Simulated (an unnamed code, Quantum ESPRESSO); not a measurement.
# Angle-resolved view of bilayer H-MoS2, part 3 of 6

Aim: the bands that angle-resolved photoemission would see on bilayer H-MoS2, and the vacuum level.

From the literature, measured:
- Band energy, upper valence subband at Gamma (VB maximum), binding energy against Fermi level (approximate): 1.3 eV (ARPES; MBE-grown, nominal 1.4 ML, bilayer growth on graphene/Ir(111); 20 K; Mixed-thickness sample (1.4 ML total coverage); relative to the substrate-dependent Fermi level). “Narrow photoluminescence peak of epitaxial MoS2 on graphene/Ir(111)”, 2018, arxiv:1809.01886.
- Band energy, splitting of the two upper valence bands at Gamma (interlayer coupling of S pz): 720 meV (static ARPES, 80 eV photons; epitaxial bilayer on Ag(111); 70 K; Bilayer supported on metallic Ag(111), not freestanding). “Momentum-resolved linear dichroism in bilayer MoS2”, 2019, arxiv:1910.01848.
- Band energy, shift of valence band maximum towards Fermi level from monolayer to bilayer: 0.15 eV (spatially resolved valence-band photoemission (XPEEM); APCVD-grown islands on graphite; 20 K; Difference between two island locations on HOPG, from angle-integrated spectra relative to Fermi level; measurement temperature not shown in the passage). “Inter-Layer Coupling Induced Valence Band Edge Shift in Mono- to Few-Layer MoS2”, 2017, pmc:5233980.

The unnamed code and Quantum ESPRESSO 7.5; DFT, PBE, plane-wave PAW, default files, scalar-relativistic (the session's first sound run).

So far, gap on the k-mesh (eV): step 2 (the crystal that the slab is cut from) 0.953.

### 4. Layer-resolved bands, DOS and potential

The main run: bands along the zone's path, each state's share in the top and middle regions, the DOS and the planar potential.

File input.yaml:

```yaml
crystal:
  lattice:
    - [3.16, 0.0, 0.0]
    - [-1.58, 2.736640276, 0.0]
    - [0.0, 0.0, 24.23115]
  atoms:
    - { symbol: S, position: [0.6666666667, 0.3333333333, 0.6882598039] }
    - { symbol: Mo, position: [0.3333333333, 0.6666666667, 0.6236715211] }
    - { symbol: S, position: [0.6666666667, 0.3333333333, 0.5592435503] }
    - { symbol: S, position: [0.0, 0.0, 0.4407042707] }
    - { symbol: Mo, position: [0.6666666667, 0.3333333333, 0.37619758] }
    - { symbol: S, position: [0.0, 0.0, 0.311669469] }
kpoints:
  mp_grid: { grid: [12, 12, 1] }
scf:
  occupations: { method: fermi_dirac, width: 0.02 }
  n_extra_bands: 8
hamiltonian:
  xc: pbe
  pseudopotentials: { kind: paw }
output:
  forces: true
  write_potential: true
  volumetric_format: []
  efg: { contact_densities: true }
  dos:
    projected: true
    de: 0.05
    e_range: [-30, 12]
    method: { smearing: { sigma: 0.12, scheme: gaussian } }
  eigenstates:
    kpoints:
      - [0.33333333, 0.33333333, 0.0]
      - [0.31666667, 0.31666667, 0.0]
      - [0.3, 0.3, 0.0]
      - [0.28333333, 0.28333333, 0.0]
      - [0.26666667, 0.26666667, 0.0]
      - [0.25, 0.25, 0.0]
      # [... 40 more points ...]
      - [0.36666667, 0.26666667, 0.0]
      - [0.35, 0.3, 0.0]
    e_range: [-8.0, 6.0]
    unfold:
      supercell_matrix: [[1, 0, 0], [0, 1, 0], [0, 0, 1]]
      layers:
        axis: 3
        edges: [0.146593, 0.408579, 0.408679, 0.591357, 0.591457, 0.853336]
```

Started as:

```sh
$ dft run input.yaml --threads 8 --pin off --max-ram 14336MiB --backend cpu --events-out ev --progress --plain --runs-dir out
```

Numbers of over 12 decimals in the logs are rounded to 6 here.

Log:

```text
[...]
Crystal: 6 atoms, lattice volume = 209.546 Å³
Basis set: ecut = 420 eV, 4053 PW (Γ), exchange–correlation on 48×48×324 points (8 copies of the dense FFT grid, shifted against one another)
Bands: 34, of which v1, the nominal top of the filled ones, is band 26 counted from 1 (25 counted from 0)
Symmetry: 6 space group operations
[...]
k-points: 19 of 144 (time reversal used)
[...]
SCF iter   1: F=—  HF=-13525.535939 eV  |F-HF|=—  |Δ(HF+E_count)|=         —  Δρ=4.22e-3  dr2=8.02e-2  ethr=1.77e-3  ⟨swp⟩=12.1  Hψ=3814  notcnv=0
[...]
SCF iter  10: F=-13525.544965 eV  HF=-13525.544965 eV  |F-HF|=9.96e-8  |Δ(HF+E_count)|=   1.30e-8  Δρ=4.83e-6  dr2=4.08e-8  ethr=1.92e-10  ⟨swp⟩=15.7  Hψ=5722  notcnv=0
SCF 1 converged in 10 iterations: F = -13525.544965 eV  dr2 = 4.08e-8
[...]
SCF converged after 10 iterations
Free energy (F): -13525.544965 eV
[...]
Internal energy: -13525.544965 eV  (E = F + TS)
E sigma→0 (E₀):  -13525.544965 eV
Fermi energy:    3.465284 eV
[...]
--- Forces (eV/Å), atoms counted from 1 ---
  atom   1  S      0.00000000    -0.00000000     0.12650466
  atom   2  Mo     0.00000000    -0.00000000     0.08085571
  atom   3  S      0.00000000    -0.00000000     0.02088533
  atom   4  S      0.00000000    -0.00000000    -0.03235207
  atom   5  Mo    -0.00000000    -0.00000000    -0.06132576
  atom   6  S     -0.00000000    -0.00000000    -0.13458215
  max |Σ_I F_I| component: 1.43e-5 eV/Å
[...]
atom   1  S  V_zz =    -5.622797   η = 0.0000   by run symmetry: allowed
            electrostatic potential = -1628.182025 V   contact ρ = 19771.200204 e/Å³
  atom   2  Mo V_zz =    -7.448595   η = 0.0000   by run symmetry: allowed
            electrostatic potential = -6342.629535 V   contact ρ = 595254.799037 e/Å³
  atom   3  S  V_zz =    -5.183577   η = 0.0000   by run symmetry: allowed
            electrostatic potential = -1628.171960 V   contact ρ = 19771.416044 e/Å³
  atom   4  S  V_zz =    -4.957677   η = 0.0000   by run symmetry: allowed
            electrostatic potential = -1628.096852 V   contact ρ = 19771.605165 e/Å³
  atom   5  Mo V_zz =    -7.375608   η = 0.0000   by run symmetry: allowed
            electrostatic potential = -6342.557424 V   contact ρ = 595254.876294 e/Å³
  atom   6  S  V_zz =    -5.639083   η = 0.0000   by run symmetry: allowed
            electrostatic potential = -1628.105700 V   contact ρ = 19771.203218 e/Å³
--- Band table (eV; the first three rows and the last of 19) ---
  k-point 0: bands = [... 22 lower, 0.8876, 1.0996, 2.0898, 2.9097, 5.0831, 5.0831, 5.1783, 5.1783, ... 4 higher]
  k-point 1: bands = [... 22 lower, 0.9924, 1.4282, 2.0711, 2.7471, 4.9787, 5.0450, 5.0992, 5.1637, ... 4 higher]
  k-point 2: bands = [... 22 lower, 1.0186, 1.4854, 1.9178, 2.2491, 4.5614, 4.8020, 4.9040, 4.9434, ... 4 higher]
  k-point 18: bands = [... 22 lower, 0.0752, 0.2423, 2.2845, 2.3681, 4.0396, 4.1087, 5.3011, 5.3090, ... 4 higher]
```

The job ended after 5.7 s (8 threads of AMD EPYC 7B13 (Zen 3), shared host; peak memory 0.89 GiB; 40 s of CPU time).

Numbers from this step:

```yaml
free_energy: -13525.5450 eV
```

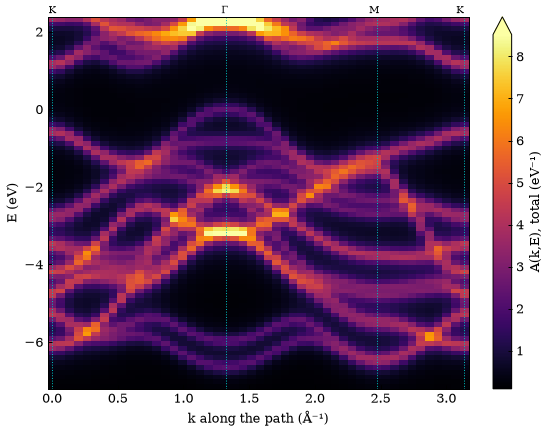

A(k,E), total over k along the path and E. Zero: valence-band maximum.

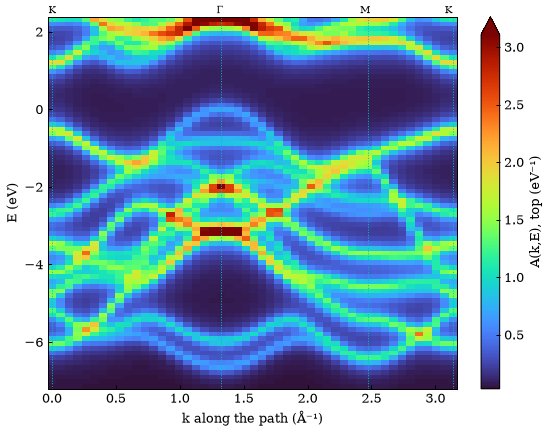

A(k,E), top over k along the path and E. Zero: valence-band maximum.

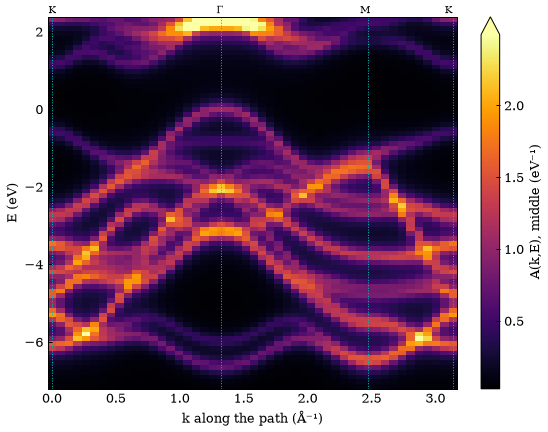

A(k,E), middle over k along the path and E. Zero: valence-band maximum.

Peaks of A(k,E) at the labelled points: for each region the eleven nearest the zero at most, each over 6 % of that point's highest, and the highest may be left out; weight and spread sum the levels within three half widths or 0.3 eV, so near peaks share levels. Peaks of the spectral function, the first 40 of 68 rows:

| point | weight on | E (eV) | A (1/eV) | weight near the peak | rms spread of levels (eV) |
| --- | --- | --- | --- | --- | --- |
| K | total | -6.08 | 4.327 | 2 | 0.03 |
| K | total | -5.26 | 4.383 | 2 | 0.052 |
| K | total | -4.74 | 4.983 | 2 | 0.009 |
| K | total | -4.16 | 4.747 | 2 | 0.026 |
| K | total | -3.5 | 4.567 | 2 | 0.031 |
| K | total | -2.78 | 3.539 | 2 | 0.084 |
| K | total | -0.58 | 4.043 | 2 | 0.042 |
| K | total | 1.16 | 4.168 | 2 | 0.035 |
| K | top | -6.04 | 1.372 | 0.614 | 0.003 |
| K | top | -5.2 | 1.322 | 0.528 | 0.017 |
| K | top | -4.74 | 1.57 | 0.627 | 0.005 |
| K | top | -4.2 | 1.494 | 0.613 | 0.016 |
| K | top | -3.48 | 1.694 | 0.759 | 0.028 |
| K | top | -2.66 | 1.316 | 0.586 | 0.028 |
| K | top | -0.54 | 1.894 | 0.875 | 0.002 |
| K | top | 1.2 | 1.913 | 0.875 | 0.001 |
| K | middle | -6.08 | 1.645 | 0.756 | 0.03 |
| K | middle | -5.26 | 1.977 | 0.933 | 0.052 |
| K | middle | -4.74 | 1.804 | 0.716 | 0.009 |
| K | middle | -4.18 | 1.479 | 0.601 | 0.026 |
| K | middle | -3.5 | 1.826 | 0.818 | 0.031 |
| K | middle | -2.72 | 1.288 | 0.727 | 0.083 |
| K | middle | -0.58 | 0.506 | 0.243 | 0.042 |
| K | middle | 1.16 | 0.528 | 0.246 | 0.035 |
| Γ | total | -6.62 | 2.269 | 1 | 0 |
| Γ | total | -5.98 | 2.283 | 1 | 0 |
| Γ | total | -3.16 | 9.113 | 5 | 0.081 |
| Γ | total | -2.04 | 8.818 | 5 | 0.105 |
| Γ | total | -0.82 | 2.445 | 1 | 0 |
| Γ | total | 0 | 2.345 | 1 | 0 |
| Γ | total | 2.28 | 10.21 | 8 | 0.142 |
| Γ | top | -6.62 | 0.69 | 0.296 | 0 |
| Γ | top | -5.98 | 0.982 | 0.439 | 0 |
| Γ | top | -3.14 | 3.813 | 1.896 | 0.053 |
| Γ | top | -2.02 | 3.405 | 1.82 | 0.087 |
| Γ | top | -0.82 | 0.921 | 0.38 | 0 |
| Γ | top | 0 | 0.686 | 0.285 | 0 |
| Γ | middle | -6.62 | 0.735 | 0.332 | 0 |
| Γ | middle | -5.98 | 0.46 | 0.193 | 0 |
| Γ | middle | -3.14 | 1.949 | 1.172 | 0.093 |

The DOS has structure finer than the step of the table below, so its rows give means over 1 eV, whole bins alone (the curve runs from -16.6 to 2.08 eV). Peaks (eV: height): total -12.7: 9.65, -4.4: 7.77, -3.7: 8.89, 2.0: 9.12; S 3p -5.9: 4.29, -4.4: 4.65, -3.7: 5.44, -2.3: 4.94; Mo 4d -5.9: 2.40, -3.7: 3.10, -1.3: 3.78, 1.8: 5.80; S 3s -12.7: 7.79; Mo 5p* -4.4: 0.155, -2.2: 0.150, -1.3: 0.148, 2.0: 0.286.

* holds the states left over by the projection beside any projected weight of its own. Table of DOS by E, zero at the valence-band maximum; means over each step; values in states/eV/cell:

| E (eV) | total | S 3p | Mo 4d | S 3s | Mo 5p* | Mo 5s |
| --- | --- | --- | --- | --- | --- | --- |
| -16 | 0 | 0 | 0 | 0 | 0 | 0 |
| -15 | 0.273 | 0.00538 | 0.00150 | 0.155 | 7.5e-4 | 0.110 |
| -14 | 1.33 | 0.0525 | 0.0349 | 0.897 | 0.0125 | 0.333 |
| -13 | 6.01 | 0.159 | 0.736 | 4.88 | 0.0568 | 0.174 |
| -12 | 0.383 | 0.00420 | 0.0686 | 0.307 | 0.00170 | 8.4e-4 |
| -11 | 0 | 0 | 0 | 0 | 0 | 0 |
| -10 | 0 | 0 | 0 | 0 | 0 | 0 |
| -9 | 0 | 0 | 0 | 0 | 0 | 0 |
| -8 | 0 | 0 | 0 | 0 | 0 | 0 |
| -7 | 0.125 | 0.0810 | 0.0302 | 0.00499 | 0.00177 | 0.00719 |
| -6 | 4.57 | 2.84 | 1.40 | 0.0947 | 0.0708 | 0.157 |
| -5 | 3.50 | 2.23 | 0.986 | 0.161 | 0.0635 | 0.0625 |
| -4 | 6.33 | 3.85 | 1.97 | 0.279 | 0.110 | 0.123 |
| -3 | 4.22 | 2.50 | 1.55 | 0.0716 | 0.0813 | 0.0147 |
| -2 | 5.16 | 3.73 | 1.18 | 0.118 | 0.113 | 0.0208 |
| -1 | 3.94 | 1.43 | 2.34 | 0.0559 | 0.0846 | 0.0340 |
| 0 | 0.162 | 0.0656 | 0.0858 | 0.00726 | 0.00239 | 5.2e-4 |
| 1 | 1.27 | 0.391 | 0.796 | 0.0192 | 0.0433 | 0.0176 |

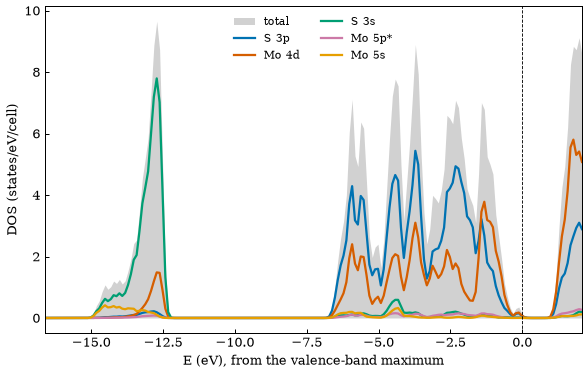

DOS, plotted against E.

This run's widths, added to any smearing of the DOS itself: Gaussian 0.3 eV, Lorentzian 0.1 eV plus 0.03 an eV of depth. Intensity against binding energy, zero at the valence-band maximum; values in % of the maximum within 13 eV:

| binding energy (eV) | 21.2 eV | 100 eV | 900 eV | 1486.7 eV | 5950 eV |
| --- | --- | --- | --- | --- | --- |
| 0 | 5.49 | 3.09 | 4.18 | 3.08 | 1.02 |
| 2 | 69.7 | 88.9 | 49.3 | 34.7 | 10.9 |
| 4 | 78.8 | 79.3 | 59.9 | 43.9 | 15.9 |
| 6 | 63.4 | 57.7 | 47.1 | 34.2 | 11.7 |
| 8 | 1.33 | 1.77 | 1.47 | 1.20 | 0.744 |
| 10 | 0.445 | 1.80 | 1.70 | 1.61 | 1.47 |
| 12 | - | 18.5 | 17.9 | 17.7 | 17.3 |
| 14 | - | 24.1 | 23.7 | 24.4 | 26.8 |
| 16 | - | 1.72 | 1.70 | 1.72 | 1.81 |

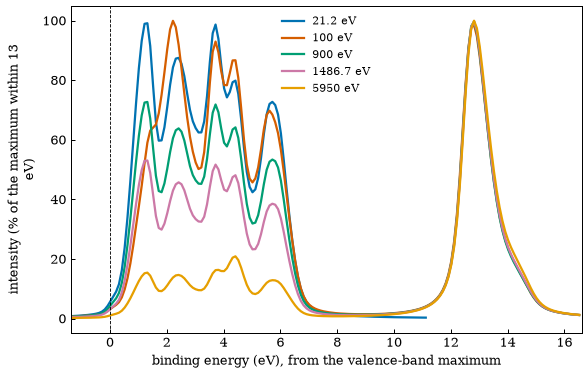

Intensity, plotted against binding energy.

Maxima picked by a test of local sharpness, so broad peaks and shoulders can be missing; peaks within 0.45 eV of a curve's cut are left out. Valence peaks, by row:

| photon energy (eV) | binding energy (eV) | height (% of the maximum within 13 eV) | main shell | its share (%) |
| --- | --- | --- | --- | --- |
| 21.2 | 5.694 | 72.79 | Mo 4d | 56.16 |
| 21.2 | 4.394 | 80.31 | Mo 4d | 53.33 |
| 21.2 | 3.694 | 98.99 | Mo 4d | 57.62 |
| 21.2 | 2.394 | 87.7 | Mo 4d | 50.34 |
| 21.2 | 1.294 | 100 | Mo 4d | 74.64 |
| 100 | 12.79 | 98.97 | S 3s | 96.27 |
| 100 | 5.594 | 69.83 | S 3p | 93.99 |
| 100 | 4.394 | 87.43 | S 3p | 87.2 |
| 100 | 3.694 | 93.1 | S 3p | 93.73 |
| 100 | 2.244 | 100 | S 3p | 94.87 |
| 900 | 12.79 | 100 | S 3s | 85.53 |
| 900 | 5.744 | 53.36 | Mo 4d | 56.87 |
| 900 | 4.394 | 64.49 | Mo 4d | 49.14 |
| 900 | 3.694 | 71.86 | Mo 4d | 58.46 |
| 900 | 2.394 | 63.88 | Mo 4d | 51.01 |
| 900 | 1.294 | 73.33 | Mo 4d | 75.62 |
| 1487 | 12.79 | 100 | S 3s | 89.07 |
| 1487 | 5.744 | 38.56 | Mo 4d | 58.44 |
| 1487 | 4.394 | 48.32 | Mo 4d | 48.66 |
| 1487 | 3.744 | 51.7 | Mo 4d | 59.89 |
| 1487 | 2.444 | 45.71 | Mo 4d | 54.12 |
| 1487 | 1.294 | 53.51 | Mo 4d | 77.04 |
| 5950 | 12.79 | 100 | S 3s | 96.09 |
| 5950 | 5.744 | 12.88 | Mo 4d | 43.8 |
| 5950 | 4.394 | 20.98 | S 3s | 44.52 |
| 5950 | 3.794 | 16.4 | Mo 4d | 46.06 |
| 5950 | 2.394 | 14.65 | Mo 4d | 41.14 |
| 5950 | 1.294 | 15.49 | Mo 4d | 66.79 |

The planar mean, electrostatic potential oscillates, so the rows of the table below give means over windows of 1.94 Å about each position, cut where the curve ends. Its maxima inside the range that stand out by 2 % of the span (Å: eV): 8.2: -6.83, 10.0: -6.86, 12.1: 4.23, 14.2: -6.82, 16.0: -6.73. Its minima: 7.6: -8.50, 9.1: -19.2, 10.5: -8.52, 13.8: -8.46, 15.1: -19.2, 16.6: -8.42.

From the valence-band maximum. Planar mean, electrostatic potential against z; means over each step:

| z (Å) | planar mean, electrostatic potential (eV) |
| --- | --- |
| 0.97 | 5.35 |
| 2.91 | 5.34 |
| 4.85 | 5.29 |
| 6.79 | -1.02 |
| 8.73 | -12.7 |
| 10.67 | -5.95 |
| 12.61 | -0.156 |
| 14.55 | -12.3 |
| 16.49 | -7.14 |
| 18.43 | 4.63 |
| 20.37 | 5.37 |
| 22.31 | 5.36 |

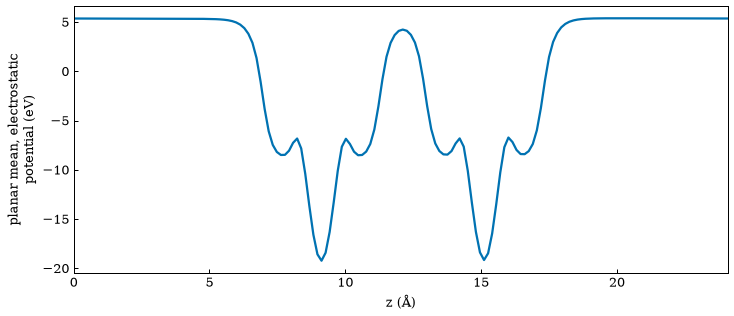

Planar mean, electrostatic potential against z.

The intensity has structure finer than the step of the table below, so its rows give means over 1 eV, whole bins alone (the curve runs from -16.6 to 1.38 eV). Peaks (eV: height): S K-beta -3.8: 92.2, -2.3: 99.9; S K-beta, E along x -5.6: 80.4, -3.7: 97.7; S K-beta, E along y -5.6: 80.4, -3.7: 97.7; S K-beta, E along z -4.4: 111, -2.2: 124; S L2,3 -12.8: 99.9.

Shapes are the site's partial DOS without matrix elements, which overweights lines from ligand s bands. Table of intensity by emission energy less the core level's binding energy, zero at the valence-band maximum; means over each step; values in % of the unpolarised maximum:

| emission energy less the core level's binding energy (eV) | S K-beta | S K-beta, E along x | S K-beta, E along y | S K-beta, E along z | S L2,3 | Mo L-beta2 |
| --- | --- | --- | --- | --- | --- | --- |
| -16 | 0.548 | 0.525 | 0.525 | 0.595 | 1.56 | 3.48 |
| -15 | 0.956 | 0.880 | 0.880 | 1.11 | 6.69 | 5.76 |
| -14 | 2.08 | 1.95 | 1.95 | 2.34 | 26.0 | 11.2 |
| -13 | 3.24 | 2.97 | 2.97 | 3.78 | 80.7 | 18.7 |
| -12 | 1.85 | 1.68 | 1.68 | 2.18 | 23.0 | 15.2 |
| -11 | 1.46 | 1.44 | 1.44 | 1.51 | 3.05 | 9.39 |
| -10 | 1.85 | 1.86 | 1.86 | 1.82 | 1.24 | 8.32 |
| -9 | 2.80 | 2.87 | 2.87 | 2.67 | 0.696 | 10.2 |
| -8 | 5.27 | 5.48 | 5.48 | 4.85 | 0.478 | 15.9 |
| -7 | 17.2 | 18.2 | 18.2 | 15.1 | 0.616 | 31.7 |
| -6 | 60.2 | 66.4 | 66.4 | 47.8 | 2.25 | 60.5 |
| -5 | 71.1 | 70.0 | 70.0 | 73.1 | 4.17 | 79.5 |
| -4 | 89.3 | 87.5 | 87.5 | 93.0 | 5.95 | 95.7 |
| -3 | 83.2 | 85.3 | 85.3 | 79.2 | 2.16 | 99.0 |
| -2 | 89.7 | 77.3 | 77.3 | 115 | 2.85 | 96.2 |
| -1 | 44.0 | 35.5 | 35.5 | 60.9 | 1.38 | 84.9 |
| 0 | 10.8 | 8.64 | 8.64 | 15.2 | 0.296 | 43.1 |

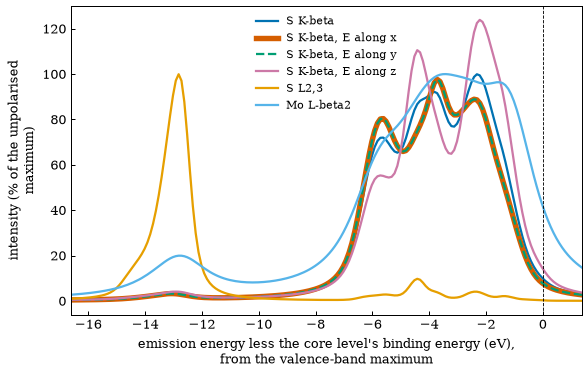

Intensity, plotted against emission energy less the core level's binding energy.

Recipe: projected DOS times atomic cross section and asymmetry factor (linear light, 30° from the polarisation), occupied states only, Fermi edge at 300 K, a Lorentzian width of 0.1 eV growing by 0.03 eV per eV of binding energy, and a resolution of 0.3 eV. Each atom is damped by exp[−depth/(λ cos θ)], θ = 60° from the normal, λ from the universal curve. Curves are cut 10 eV under the photon energy, above any shell that the free atom's threshold puts out of reach, or at the lower edge of the window: 11.2 eV at 21.2 eV, 16.6 eV at 100 eV, 16.6 eV at 900 eV, 16.6 eV at 1486.7 eV and 16.6 eV at 5950 eV. A star in tables and legends marks shells that hold the states left over by the projection (1.1 % of the filled ones), a stand-in for orbitals that the files don't project on. Matrix elements of the solid and inelastic losses aren't modelled, nor non-dipole terms, which matter above 3 keV.

Share of each shell in the spectrum's area (%), by photon energy:

| shell | 21.2 eV | 100 eV | 900 eV | 1486.7 eV | 5950 eV |
| --- | --- | --- | --- | --- | --- |
| S 3s | 0.0 | 30.0 | 31.4 | 40.1 | 71.3 |
| S 3p | 41.4 | 68.0 | 24.3 | 19.0 | 7.5 |
| Mo 5s | 0.0 | 0.5 | 0.8 | 1.3 | 4.5 |
| Mo 4d | 58.4 | 1.5 | 43.2 | 39.3 | 16.2 |

Regions along c: top from 14.3 to 20.7 Å, middle from 9.9 to 14.3 Å.

States with weight above 0.08 nearest the zero at K of the zone, within the window kept, -6.6 to 2.4 eV (levels that the program groups as degenerate share a row):

| E (eV) | weight, total | weight, top | weight, middle |
| --- | --- | --- | --- |
| -4.20 | 1.00 | 0.55 | 0.31 |
| -4.15 | 1.00 | 0.06 | 0.29 |
| -3.53 | 1.00 | 0.22 | 0.36 |
| -3.47 | 1.00 | 0.54 | 0.46 |
| -2.83 | 1.00 | 0.02 | 0.34 |
| -2.67 | 1.00 | 0.57 | 0.39 |
| -0.62 | 1.00 | 0.00 | 0.12 |
| -0.54 | 1.00 | 0.87 | 0.12 |
| 1.13 | 1.00 | 0.00 | 0.12 |
| 1.20 | 1.00 | 0.88 | 0.12 |

States with weight above 0.08 nearest the zero at Γ of the zone, within the window kept, -6.6 to 2.4 eV (levels that the program groups as degenerate share a row):

| E (eV) | weight, total | weight, top | weight, middle |
| --- | --- | --- | --- |
| -3.22 | 2.00 | 0.01 | 0.37 |
| -3.15 | 2.00 | 1.61 | 0.37 |
| -3.00 | 1.00 | 0.27 | 0.43 |
| -2.10 | 2.00 | 0.03 | 0.56 |
| -2.02 | 2.00 | 1.41 | 0.56 |
| -1.81 | 1.00 | 0.38 | 0.25 |
| -0.82 | 1.00 | 0.38 | 0.20 |
| 0.00 | 1.00 | 0.28 | 0.48 |
| 2.17 | 2.00 | 0.23 | 0.83 |
| 2.27 | 2.00 | 0.91 | 0.56 |

States with weight above 0.08 nearest the zero at M of the zone, within the window kept, -6.6 to 2.4 eV (levels that the program groups as degenerate share a row):

| E (eV) | weight, total | weight, top | weight, middle |
| --- | --- | --- | --- |
| -2.69 | 1.00 | 0.21 | 0.40 |
| -2.32 | 1.00 | 0.40 | 0.36 |
| -1.60 | 1.00 | 0.16 | 0.41 |
| -1.45 | 1.00 | 0.43 | 0.41 |
| -1.29 | 1.00 | 0.16 | 0.20 |
| -1.17 | 1.00 | 0.60 | 0.27 |
| 1.70 | 1.00 | 0.04 | 0.06 |
| 1.78 | 1.00 | 0.90 | 0.06 |
| 2.18 | 1.00 | 0.10 | 0.14 |
| 2.31 | 1.00 | 0.77 | 0.13 |

The largest force component on a free atom is 0.135 eV/Å. The relaxation held a dispersion term that this run leaves out, so the two needn't agree; the term doesn't enter the levels.

(Continued in part 4 of 6.)

[Logs are printed without paths, hosts, clocks, repeated set-up lines and the standing remarks that a program may print on its own settings, such as how far it seeks lower states.]

[Hosts, paths, dates, database ids (printed as entryN), source tags and the programs' standing remarks are cut or masked in the printed files.]

[Maps of the electrostatic potential energy from the unnamed code leave out the sawtooth potential of an applied field or a dipole correction, so their vacuum need not be flat; work functions include it.]
